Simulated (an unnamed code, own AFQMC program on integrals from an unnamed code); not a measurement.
# The phosphorus atom (quartet): AFQMC on the coupled-cluster ladder, cc-pVQZ, part 2 of 2

unnamed code, Gaussian basis, and an in-house AFQMC program on its integrals; all values are calculated; cc-pVQZ, frozen cores. Earlier steps stand in the parts before.

**11. Full CI (sextet)**

File in.yaml:

```yaml
crystal:
  periodic: [false, false, false]
  atoms:
    - {symbol: P, position_ang: [0.000000, 0.000000, 0.000000]}
basis:
  gaussian: {orbitals: cc-pVQZ}
magnetization: {spin_polarized: false, initial_magnetization: 5}
correlation: {method: fci, electrons: outside_noble_gas}
```

Command:

```sh
> dft run in.yaml --threads 1 --pin off --events-out ev --progress --plain --max-ram 16896MiB --backend cuda --devices 0, --max-vram 18GiB
```

Output, shortened:

```text
Functional definition: HF
  name "HF"
  cite "Fock, Z. Phys. 61, 126 (1930) doi:10.1007/BF01340294"
  parent pbe
[...]
569 factors; integrals over basis functions are off by at most 2.8e-8 eV
[...]
a density is far from that of the atoms, so the factors are made again for it
569 factors; integrals over basis functions are off by at most 2.8e-8 eV
[...]
mean field -9258.10508506 eV, -340.2290865071 hartree, gradient 6.5e-6 eV, S^2 8.750000; 15 other end points of the search recorded, 0 dependent functions left out
[...]
determinant -9258.10508506 eV, -340.2290865071 hartree, with singles and doubles -9259.45783560 eV, -340.2787991724 hartree
determinant -9257.70737628 eV, -340.2144709789 hartree, with singles and doubles -9258.76327321 eV, -340.2532744754 hartree
determinant -9257.11750084 eV, -340.1927934562 hartree, with singles and doubles -9258.24061152 eV, -340.2340670124 hartree
5 core orbitals not correlated: weight in the atoms' cores, before any rotation towards them, 1.000 or more for the frozen orbitals, at most 0.000 for the correlated occupied ones
reference -9258.10508506 eV, -340.2290865071 hartree; 5, 0 occupied and 49, 54 virtual orbitals, 569 factors
state -9259.50313400 eV, -340.2804638577 hartree
Total energy: -9259.50313400 eV, -340.2804638577 hartree
```

It took 90 s on 1 × NVIDIA H100 80GB HBM3 with 1 thread of AMD EPYC 7R13 (Zen 3), shared host; peak host memory 1.6 GiB.

From the report: 396,458 determinants, symmetry Au.

**12. CCSDT(Q) on UHF**

File in.yaml:

```yaml
crystal:
  periodic: [false, false, false]
  atoms:
    - {symbol: P, position_ang: [0.000000, 0.000000, 0.000000]}
basis:
  gaussian: {orbitals: cc-pVQZ}
magnetization: {spin_polarized: true, initial_magnetization: 3}
correlation: {method: ccsdt_q, electrons: outside_noble_gas}
```

Launched as before.

Output, shortened:

```text
Functional definition: HF
  name "HF"
  cite "Fock, Z. Phys. 61, 126 (1930) doi:10.1007/BF01340294"
  parent pbe
[...]
569 factors; integrals over basis functions are off by at most 2.8e-8 eV
[...]
mean field -9271.42872461 eV, -340.7187212295 hartree, gradient 2.3e-6 eV, S^2 3.750615; 0 other end points of the search recorded, 0 dependent functions left out
5 core orbitals not correlated: weight in the atoms' cores, before any rotation towards them, 1.000 or more for the frozen orbitals, at most 0.000 for the correlated occupied ones
reference -9271.42872461 eV, -340.7187212295 hartree; 4, 1 occupied and 50, 53 virtual orbitals, 569 factors
second order -2.41814911 eV of doubles, -0.00000000 eV of singles
cycle   1  -2.74765672 eV  change   -3.3e-1 eV  update   5.1e-2
[...]
cycle  11  -2.99167671 eV  change    9.4e-8 eV  update   7.6e-8
perturbative correction -0.00413336 eV, -0.0001518982 hartree
Total energy: -9274.42453468 eV, -340.8288152189 hartree
```

It took 2.9 s on 1 × NVIDIA H100 80GB HBM3 with 1 thread of AMD EPYC 7R13 (Zen 3), shared host; peak host memory 1.6 GiB.

From the report: ⟨S²⟩ of the determinant 3.751 (pure quartet: 3.75); correlation -2.9958 eV; T1 0.005; largest double amplitude 0.06.

**13. Phaseless AFQMC, CISD trial on UHF**

It reads the integrals that the CCSD(T) run on this determinant wrote.

Command:

```sh
> afqmc ham --method phaseless --trial cisd --walkers 4000 --populations 20 --least-time 60 --time-step 0.005 --steps-per-block 50 --equilibration-blocks 28 --max-blocks 4000 --target-error 8e-05 --factor-cut 1e-05 --start spin_pure --seed 7930 --release-times 0.24,0.5,1,1.5 --release-step 0.02 --release-every 3 --taylor-order 6
```

Output:

```text
orbitals 54  electrons 4 1  factors 354 of 355
reference energy -340.71872121 Eh
CCSD correlation -0.10466882 Eh in 7 cycles, weight of the determinant in the CISD state 0.9367
energy of the start -340.823391 Eh
 block  time / (1/Eh)  mean weight  energy / Eh
     1     0.250  1.0000  -340.823733
     2     0.500  0.9998  -340.824669
     3     0.750  0.9999  -340.825573
     4     1.000  0.9998  -340.826378
     5     1.250  1.0000  -340.826840
     6     1.500  1.0001  -340.827465
     7     1.750  0.9999  -340.827845
     8     2.000  1.0000  -340.828443
     9     2.250  1.0003  -340.828415
    10     2.500  1.0000  -340.828419
    11     2.750  1.0000  -340.828230
    12     3.000  1.0000  -340.828049
    13     3.250  0.9997  -340.828122
    14     3.500  0.9999  -340.828436
    15     3.750  1.0001  -340.828490
    16     4.000  1.0001  -340.828419
    17     4.250  1.0001  -340.828687
    18     4.500  1.0002  -340.828702
    19     4.750  0.9997  -340.828889
    20     5.000  1.0000  -340.828663
    21     5.250  1.0001  -340.828496
    22     5.500  1.0000  -340.828755
    23     5.750  1.0000  -340.829025
    24     6.000  1.0002  -340.828995
    25     6.250  0.9998  -340.829047
    26     6.500  1.0000  -340.828733
    27     6.750  0.9999  -340.828911
    28     7.000  1.0001  -340.828715
    29     7.250  1.0001  -340.828721
    30     7.500  0.9999  -340.829115
    31     7.750  0.9999  -340.828738
    32     8.000  1.0001  -340.828824
    33     8.250  1.0000  -340.828695
    34     8.500  0.9998  -340.828791
    35     8.750  0.9999  -340.828435
    36     9.000  0.9999  -340.828321
    37     9.250  1.0001  -340.828533
    38     9.500  1.0001  -340.828460
    39     9.750  0.9998  -340.828459
    40    10.000  1.0002  -340.828595
    41    10.250  1.0000  -340.828656
    42    10.500  0.9999  -340.828677
    43    10.750  1.0000  -340.828822
    44    11.000  0.9999  -340.828799
    45    11.250  1.0000  -340.828660
    46    11.500  1.0000  -340.828485
    47    11.750  1.0000  -340.828477
    48    12.000  0.9999  -340.828634
    49    12.250  0.9999  -340.828522
    50    12.500  1.0000  -340.828601
    51    12.750  0.9998  -340.828585
    52    13.000  1.0000  -340.828610
    53    13.250  0.9999  -340.828503
    54    13.500  0.9999  -340.828672
    55    13.750  0.9999  -340.828906
    56    14.000  0.9997  -340.828973
    57    14.250  1.0001  -340.828797
    58    14.500  0.9999  -340.828831
    59    14.750  0.9998  -340.828910
    60    15.000  0.9999  -340.828967
    61    15.250  1.0001  -340.828623
    62    15.500  1.0000  -340.828723
    63    15.750  1.0001  -340.828837
    64    16.000  1.0000  -340.828769
    65    16.250  0.9997  -340.828646
    66    16.500  1.0000  -340.828659
    67    16.750  0.9999  -340.828684
    68    17.000  1.0000  -340.828846
    69    17.250  0.9999  -340.828593
    70    17.500  1.0001  -340.829019
    71    17.750  0.9999  -340.828976
    72    18.000  0.9999  -340.828596
    73    18.250  1.0001  -340.828681
    74    18.500  1.0002  -340.828713
    75    18.750  1.0000  -340.828746
    76    19.000  1.0000  -340.828716
    77    19.250  1.0001  -340.828721
    78    19.500  0.9999  -340.828528
error from the spread of 20 populations
released: time / (1/Eh)  energy / Eh  error  mean overlap
  0.24  -340.828741  0.000060  0.9996
  0.50  -340.828765  0.000040  0.9987
  1.00  -340.828865  0.000037  0.9955
  1.50  -340.828843  0.000030  0.9939
energy -340.828697 +/- 0.000066 Eh
```

Hardware: 1 × NVIDIA H100 80GB HBM3 with 2 threads of AMD EPYC 7R13 (Zen 3), shared host.

Energy -9274.4213 ± 0.0018 eV. Caveats: constraint bias not in the error.

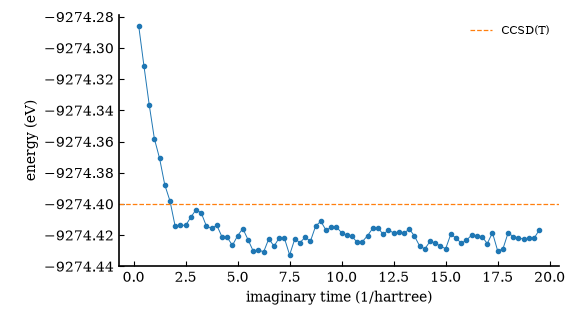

Block energies along the walk.

**14. Phaseless AFQMC, single-determinant trial on UHF**

It reads the integrals that the CCSD(T) run on this determinant wrote.

Command:

```sh
> afqmc ham --method phaseless --trial hf --walkers 4000 --populations 20 --least-time 40 --time-step 0.005 --steps-per-block 20 --equilibration-blocks 112 --max-blocks 4000 --target-error 0.00042 --factor-cut 1e-05 --start spin_pure --seed 2864 --taylor-order 6
```

Output:

```text
orbitals 54  electrons 4 1  factors 354 of 355
reference energy -340.71872121 Eh
CCSD correlation -0.10466882 Eh in 7 cycles, weight of the determinant in the CISD state 0.9367
energy of the start -340.718723 Eh
 block  time / (1/Eh)  mean weight  energy / Eh
     1     0.100  1.0004  -340.737715
     2     0.200  1.0003  -340.752825
     3     0.300  1.0007  -340.764104
     4     0.400  1.0007  -340.773331
     5     0.500  1.0005  -340.782057
     6     0.600  1.0004  -340.789099
     7     0.700  1.0006  -340.794470
     8     0.800  1.0002  -340.798337
     9     0.900  1.0001  -340.802664
    10     1.000  1.0001  -340.805684
    13     1.300  1.0000  -340.813938
    19     1.900  1.0001  -340.820462
    25     2.500  0.9998  -340.823633
    31     3.100  1.0000  -340.826225
    37     3.700  1.0002  -340.825931
    43     4.300  0.9999  -340.828358
    49     4.900  0.9999  -340.831030
    55     5.500  1.0000  -340.827523
    61     6.100  1.0000  -340.828315
    67     6.700  1.0003  -340.829441
    73     7.300  1.0000  -340.831808
    79     7.900  1.0001  -340.828936
    85     8.500  0.9998  -340.826696
    91     9.100  1.0002  -340.827662
    97     9.700  0.9999  -340.827878
   103    10.300  0.9998  -340.831362
   109    10.900  1.0000  -340.830072
   115    11.500  1.0000  -340.830303
   121    12.100  1.0001  -340.830511
   127    12.700  1.0000  -340.830081
   133    13.300  1.0000  -340.827768
   139    13.900  1.0000  -340.826586
   145    14.500  0.9998  -340.826881
   151    15.100  1.0001  -340.825815
   157    15.700  1.0001  -340.827599
   163    16.300  1.0002  -340.830789
   169    16.900  0.9999  -340.829871
   175    17.500  1.0001  -340.829785
   181    18.100  1.0003  -340.827740
   187    18.700  1.0000  -340.828504
   193    19.300  0.9999  -340.829939
   199    19.900  1.0002  -340.830507
   205    20.500  1.0001  -340.827563
   211    21.100  1.0000  -340.825345
   217    21.700  1.0000  -340.828302
   223    22.300  0.9998  -340.827825
   229    22.900  0.9998  -340.827889
   235    23.500  1.0000  -340.831555
   241    24.100  1.0000  -340.832357
   247    24.700  1.0001  -340.828408
   253    25.300  1.0002  -340.827419
   259    25.900  1.0000  -340.826456
   265    26.500  1.0000  -340.826024
   271    27.100  0.9999  -340.829197
error from the spread of 20 populations
energy -340.828479 +/- 0.000468 Eh
```

Energy -9274.4154 ± 0.0127 eV. Caveats: constraint bias not in the error.

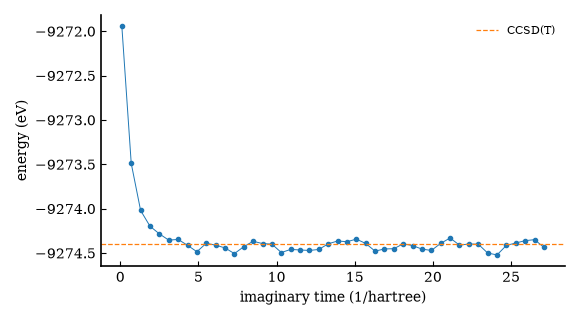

Block energies along the walk.

**15. Free-projection AFQMC, CISD trial on UHF**

It reads the integrals that the CCSD(T) run on this determinant wrote.

Command:

```sh
> afqmc ham --method free --trial cisd --walkers 4000 --time-step 0.03 --max-blocks 4000 --target-error 0.00017 --factor-cut 1e-05 --seed 4226 --times 0,0.3,0.6,1.2,1.8,2.4,3.6,4.8,6 --taylor-order 8
```

Output:

```text
orbitals 54  electrons 4 1  factors 354 of 355
reference energy -340.71872121 Eh
CCSD correlation -0.10466882 Eh in 7 cycles, weight of the determinant in the CISD state 0.9367
repeat  energy at the last time / Eh  error
    10  -340.828866  0.000084
    20  -340.828886  0.000049
    30  -340.828900  0.000047
time / (1/Eh)  energy / Eh  error  mean overlap
  0.00  -340.823384  0.000003  1.0675
  0.30  -340.826487  0.000011  1.0654
  0.60  -340.827636  0.000014  1.0657
  1.20  -340.828415  0.000018  1.0668
  1.80  -340.828651  0.000020  1.0679
  2.40  -340.828797  0.000027  1.0665
  3.60  -340.828804  0.000027  1.0676
  4.80  -340.828891  0.000035  1.0637
  6.00  -340.828889  0.000047  1.0638
energy -340.828889 +/- 0.000047 Eh
```

Energy -9274.4265 ± 0.0013 eV. Caveats: remainder of the start not in the error.

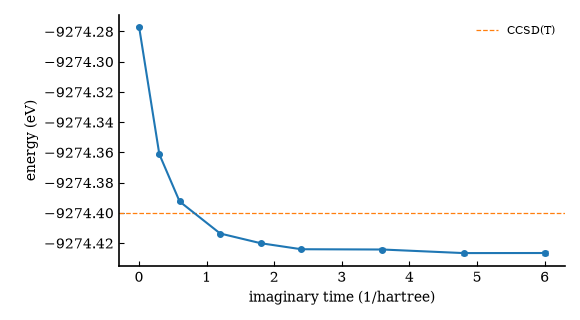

Energy against projection time, with error bars.

**16. AFQMC on the ladder**

The full CI on restricted orbitals is not used as the yardstick for these unrestricted rows.

On the UHF determinant, counted from CCSDT(Q) (a yardstick, not exact):

| level | energy (eV) | from CCSDT(Q) (kcal/mol) | statistical error (kcal/mol) |
| --- | --- | --- | --- |
| HF | -9271.4287 | +69.09 |  |
| MP2 | -9273.8469 | +13.32 |  |
| CCSD | -9274.2769 | +3.40 |  |
| CCSD(T) | -9274.4002 | +0.56 |  |
| CCSDT(Q) | -9274.4245 | 0.00 |  |
| Phaseless AFQMC, CISD trial, step 0.005, 4000 walkers | -9274.4213 | +0.07 | 0.04 |
| Phaseless AFQMC, single-determinant trial, step 0.005, 4000 walkers | -9274.4154 | +0.21 | 0.29 |
| Free-projection AFQMC, CISD trial, step 0.03, 4000 walkers | -9274.4265 | -0.05 | 0.03 |

The functionals' totals stand on their own zeros and serve differences with other points: PBE -9282.097 eV; r2SCAN -9285.783 eV; PBE0 -9282.981 eV; B3LYP -9286.939 eV; wB97M-V -9285.893 eV; B2PLYP -9283.270 eV.

**17. Summary of results**

The summary covers parts 1 to 2.

| quantity | value |
| --- | --- |
| CCSD(T) on UHF from CCSDT(Q) | +0.56 kcal/mol |
| Phaseless AFQMC, CISD trial on UHF from CCSDT(Q) | +0.07 ± 0.04 kcal/mol |
| Phaseless AFQMC, single-determinant trial on UHF from CCSDT(Q) | +0.21 ± 0.29 kcal/mol |
| Free-projection AFQMC, CISD trial on UHF from CCSDT(Q) | -0.05 ± 0.03 kcal/mol |

What this shows: On UHF the phaseless walk with the CISD trial lies +0.07 kcal/mol from CCSDT(Q), within three error bars. Free projection has no constraint; at the last time it gives -0.05 ± 0.03 kcal/mol, and from a start that isn't spin pure other spins can mix in. Error bars are statistical and leave out the constraint, the time step and what remains of the start.
